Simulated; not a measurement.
# Relaxation around Al on the As site in AlAs

Al on the As site in AlAs, a crystal with space group F4̄3m: charge state −1, in a supercell of 54 atoms whose total spin moment was set to 1 μB. The atoms were relaxed with PBE.

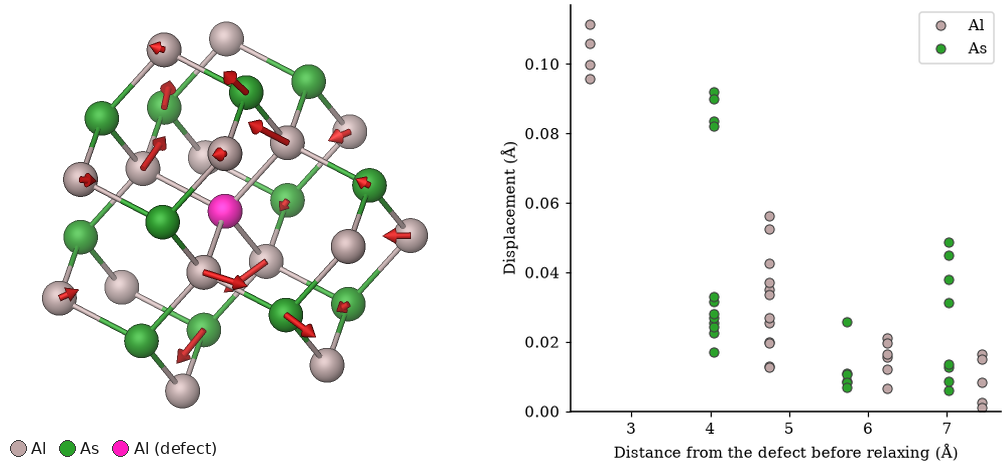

Left: the surroundings of the defect before relaxing, with arrows 13 times as long as the displacements. Right: how far each other atom moves.

The nearest neighbours of the Al atom are four Al. Their distance from it grows from 2.48 to 2.49 Å on average. Most of their motion is sideways. The largest displacement of another atom is 0.11 Å; beyond 6.1 Å, half the shortest distance between a defect and its periodic image, no atom moves by more than 0.05 Å.

Measured cost: 4.5 min on 4 threads of Arm Neoverse V1, shared host (relaxation of atoms, PBE, spin-polarised, Al14As13, 54 atoms, charge -1, k-mesh 1×1×1, cutoff 420 eV).
